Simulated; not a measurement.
# Tuning the hybrid under G0W0: LiPS3 (C2/m), part 2 of 2

Aim: G0W0 for LiPS3 (C2/m) as the exact-exchange fraction of the start is raised.

G0W0 on a series of starts, plane waves, PAW. Known limits of the many-body steps: not at the basis limit; coarse k mesh.

So far. Step 5 (Start PBE with 35 % screened exact exchange): Against the run with 2×2×2 mesh, 862 empty bands, screening to 150 eV, PAW set soft_1 files on PBE with 15 % screened exact exchange, the gap moves by +0.41 eV, while the start moved by +0.89 eV.

## 6. Start PBE with 60 % screened exact exchange

This step: G0W0 on PBE with a share 0.6 of screened exact exchange (omega 0.2078 1/A), plane waves, PAW; PAW set soft_1.

File input.yaml:

```yaml
crystal:
  lattice:
    - [5.5578, -3.5035, 0.0]
    - [5.5578, 3.5035, 0.0]
    - [-3.7957895619, 0.0, 5.3074392707]
  atoms:
    - { symbol: Li, position: [0.7591184309, 0.2408815691, 0.0] }
    - { symbol: Li, position: [0.2408815691, 0.7591184309, 0.0] }
    - { symbol: P, position: [0.1535229576, 0.1535229576, 0.5780140654] }
    - { symbol: P, position: [0.8464770424, 0.8464770424, 0.4219859346] }
    - { symbol: S, position: [0.2240344925, 0.7759655075, 0.5] }
    - { symbol: S, position: [0.7759655075, 0.2240344925, 0.5] }
    - { symbol: S, position: [0.197106774, 0.197106774, 0.3187113102] }
    - { symbol: S, position: [0.802893226, 0.802893226, 0.6812886898] }
    - { symbol: S, position: [0.3227742362, 0.3227742362, 0.940813349] }
    - { symbol: S, position: [0.6772257638, 0.6772257638, 0.059186651] }
kpoints:
  mp_grid: { grid: [2, 2, 2] }
hamiltonian:
  xc:
    exchange: pbe
    correlation: pbe
    exx: { coeff: 0.6, omega: 0.2078 }
  pseudopotentials: { kind: paw, paw: { folder: soft_1 } }
scf:
  occupations: { method: fixed }
gw:
  n_empty_bands: 862
  ecut_chi: 150.0
  qp_bands: [v3, c3]
  qp_kpoints: band_edges
  screening: { model: contour_deformation }
```

On the command line:

```sh
$ dft run input.yaml --threads 2 --pin off --max-ram 92160MiB --backend cuda --events-out ev --progress --plain --runs-dir out --devices 1 --max-vram 13GiB
```

Numbers of over 12 decimals in the logs are rounded to 6 here.

What it wrote:

```text
GPUs: using 1 of 1 available (devices: 1).
[...]
GPU FFT provider: cuFFT
GPU libraries: cuBLAS 13.8.2, cuFFT 12.4.0, cuSOLVER 12.3.4
Crystal: 10 atoms, lattice volume = 206.690 Å³
Basis set: ecut = 420 eV, 3981 PW (Γ)
Bands: 36, of which v1, the nominal top of the filled ones, is band 26 counted from 1 (25 counted from 0)
Symmetry: 4 space group operations
[...]
k-points: 6 of 8
[...]
1    24      1.3175   -17.9062     1.6813   -16.3273  0.8160     1.4198     1.4200  root
     1    25      1.3229   -18.1314     1.6780   -16.5683  0.8169     1.4378     1.4380  root
[...]
5    26      1.5263   -18.1895     1.5968   -16.6950  0.8177     1.6285     1.6286  root
     5    27      7.3478    -9.0037    -3.7531   -12.7550  0.8276     7.3459     7.3459  root
     5    28      7.6183    -7.7121    -3.6053   -11.3025  0.8398     7.6034     7.6034  root
     5    29      8.3821    -8.5276    -3.8000   -12.2986  0.8291     8.3532     8.3532  root
[key lines of the parts left out:]
Free energy (F): -7349.910010 eV
Fermi energy:    2.106727 eV
```

It took 87 s on 1 × NVIDIA H100 80GB HBM3 (shared by 6 runs) with 2 threads of AMD EPYC 7R13 (Zen 3), shared host; peak memory 2.2 GiB; 1.8 min of CPU time.

This step gave:

| Property | Result |
| --- | --- |
| bands summed | 888 |
| RPA ε∞ on this mesh (eigenvalues) | 3.007, 3.265, 3.665 |
| plane waves in the screening matrix | 873 |
| G0W0 gap on the mesh | 4.355 eV |
| k of the valence top | 0, 0, 0 |
| k of the conduction bottom | 0, 0, -0.5 |
| starting gap on the mesh | 4.431 eV |
| least direct G0W0 gap on the computed points | 4.735 eV |

Against the run with 2×2×2 mesh, 862 empty bands, screening to 150 eV, PAW set soft_1 files on PBE with 35 % screened exact exchange, the gap moves by +0.45 eV, while the start moved by +1.19 eV.

## 7. Start PBE with 75 % screened exact exchange

This step: G0W0 on PBE with a share 0.75 of screened exact exchange (omega 0.2078 1/A), plane waves, PAW; PAW set soft_1.

input.yaml, as its differences from that of step 6:

```diff
@@ -22,3 +22,3 @@
     correlation: pbe
-    exx: { coeff: 0.6, omega: 0.2078 }
+    exx: { coeff: 0.75, omega: 0.2078 }
   pseudopotentials: { kind: paw, paw: { folder: soft_1 } }
```

What it wrote:

```text
GPUs: using 1 of 1 available (devices: 1).
[...]
GPU FFT provider: cuFFT
GPU libraries: cuBLAS 13.8.2, cuFFT 12.4.0, cuSOLVER 12.3.4
Crystal: 10 atoms, lattice volume = 206.690 Å³
Basis set: ecut = 420 eV, 3981 PW (Γ)
Bands: 36, of which v1, the nominal top of the filled ones, is band 26 counted from 1 (25 counted from 0)
Symmetry: 4 space group operations
[...]
k-points: 6 of 8
[...]
1    24      0.8408   -18.1733     1.5647   -17.0623  0.8306     1.2931     1.2944  root
     1    25      0.8444   -17.9326     1.5652   -16.8130  0.8299     1.2887     1.2900  root
[...]
5    26      1.0640   -18.1767     1.4805   -17.1203  0.8313     1.4870     1.4881  root
     5    27      7.6440    -8.8038    -3.6379   -12.2604  0.8409     7.4629     7.4627  root
     5    28      7.8907    -7.4466    -3.4855   -10.7685  0.8523     7.7272     7.7271  root
     5    29      8.6737    -8.3644    -3.6872   -11.8454  0.8420     8.4679     8.4676  root
[key lines of the parts left out:]
Free energy (F): -7352.971006 eV
Fermi energy:    1.646274 eV
```

The job ended after 94 s (1 × NVIDIA H100 80GB HBM3 (shared by 6 runs) with 2 threads; peak memory 2.2 GiB; 1.9 min of CPU time).

Numbers from this step:

- bands summed: 888
- RPA ε∞ on this mesh (eigenvalues): 2.819, 3.049, 3.365
- plane waves in the screening matrix: 873
- G0W0 gap on the mesh: 4.603 eV
- k of the valence top: 0, 0, 0
- k of the conduction bottom: 0, 0, -0.5
- starting gap on the mesh: 5.172 eV
- least direct G0W0 gap on the computed points: 4.979 eV

Against the run with 2×2×2 mesh, 862 empty bands, screening to 150 eV, PAW set soft_1 files on PBE with 60 % screened exact exchange, the gap moves by +0.25 eV, while the start moved by +0.74 eV.

## 8. The series

All with 2×2×2 mesh, 862 empty bands, screening to 150 eV, PAW set soft_1 files. The hybrids mix exact exchange into PBE, at short range alone; the row at zero is PBE. Times are wall times on 1 × NVIDIA H100 80GB HBM3 (shared by 6 runs) with 2 threads of AMD EPYC 7R13 (Zen 3), shared host, good to a factor of about two.

```
exact-exchange fraction  starting gap (eV)  G0W0 gap (eV)  shift (eV)  mean RPA ε∞  time
                      0               1.72           3.15       +1.43         5.26  25 s
                   0.05               1.93           3.27       +1.34         4.98  68 s
                   0.15               2.35           3.49       +1.14         4.51  75 s
                   0.35               3.24           3.90       +0.66         3.85  83 s
                    0.6               4.43           4.35       −0.08         3.31  87 s
                   0.75               5.17           4.60       −0.57         3.08  94 s
```

The parts of the quasiparticle energy at the two band edges (eV; QP = start + Σx + Σc − Vxc):

```csv
run,edge,start,Σx,Σc,Vxc,Z,QP
PBE,valence top,3.83,-18.47,2.12,-15.44,0.74,2.92
PBE,conduction bottom,5.55,-9.51,-4.16,-14.18,0.76,6.07
PBE with 75 % screened exact exchange,valence top,1.65,-18.52,1.48,-17.46,0.83,2.06
PBE with 75 % screened exact exchange,conduction bottom,6.82,-8.52,-3.59,-11.96,0.84,6.67
```

For a hybrid start, Vxc holds its share of exact exchange.

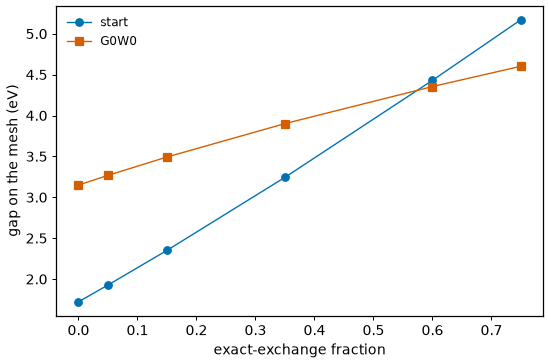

Starting and G0W0 gaps against the exact-exchange fraction.

## 9. Results

```yaml
pbe: start 1.72 eV, G0W0 3.15 eV
pbe_with_5_screened_exact_exchange: start 1.93 eV, G0W0 3.27 eV
pbe_with_15_screened_exact_exchange: start 2.35 eV, G0W0 3.49 eV
pbe_with_35_screened_exact_exchange: start 3.24 eV, G0W0 3.90 eV
pbe_with_60_screened_exact_exchange: start 4.43 eV, G0W0 4.35 eV
pbe_with_75_screened_exact_exchange: start 5.17 eV, G0W0 4.60 eV
known_limits: not at the basis limit; coarse k mesh
```

**Reading.** From 0 to 0.75 the starting gap changes by +3.45 eV and the G0W0 gap by +1.45 eV, while the mean ε∞ goes from 5.26 to 3.08. The correction changes sign near 0.57, where start and G0W0 agree at about 4.31 eV. Bands and cutoff are finite, so the gap is not at the basis limit. The miss can reach some tenths of an eV and take either sign; the mesh is an error of its own. The 2×2×2 mesh is coarse for this cell (its supercell is 13 Å along the shortest edge). The RPA ε∞ on it, from the PBE start, is 4.59, 4.88 and 6.32; such meshes misread the long-range screening, most where the gap is narrow.

[Paths, hosts, dates, memory and timing lines, banners, echoed tables and standing remarks are left out of the program output.]

[Logs are printed without paths, hosts, clocks, repeated set-up lines and the standing remarks that a program may print on its own settings, such as how far it seeks lower states.]

[Runs of the session that timed out or met a known fault of the program may be left out.]

[Cells called generated may have been cut or substituted from an entry of the Crystallography Open Database or the Materials Project.]

[Hosts, paths, dates, database ids (printed as entryN), source tags and the programs' standing remarks are cut or masked in the printed files.]
